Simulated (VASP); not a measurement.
# Atoms in ZrB₂

ZrB₂ (space group P6/mmm, No. 191), with a = 3.131 Å and c = 3.481 Å. This is the relaxed structure, by PBEsol with D3(BJ) dispersion in VASP.

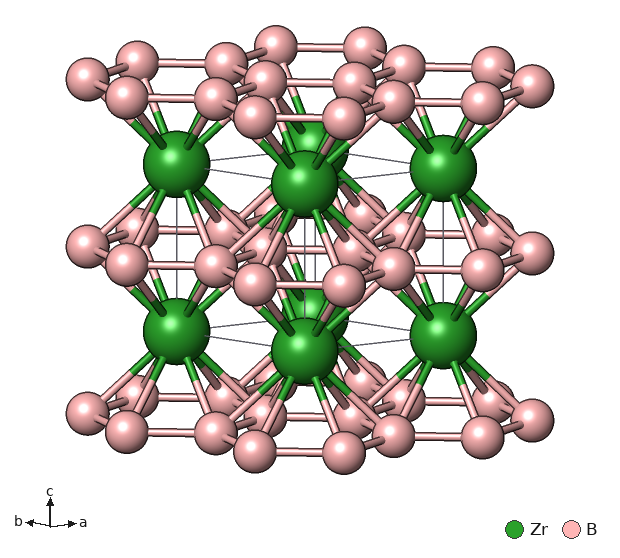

Thin lines mark the conventional cell. Atoms beyond the cell are drawn where they complete the neighbours of those inside.

Each Zr has twelve B neighbours, 2.51 Å away. Each B is bound to three B and six Zr. The bonds link all atoms into one three-dimensional net.

The conventional cell holds 1 formula unit in 29.6 Å³, which makes a density of 6.34 g/cm³.

Cost of the run (VASP, cell relaxation, PBEsol+D3(BJ), ZrB2, 3 atoms, k-mesh 10×10×8, cutoff 450 eV): 26 s of wall time on 2 MPI ranks of AMD EPYC 9R14 (Zen 4), shared host.
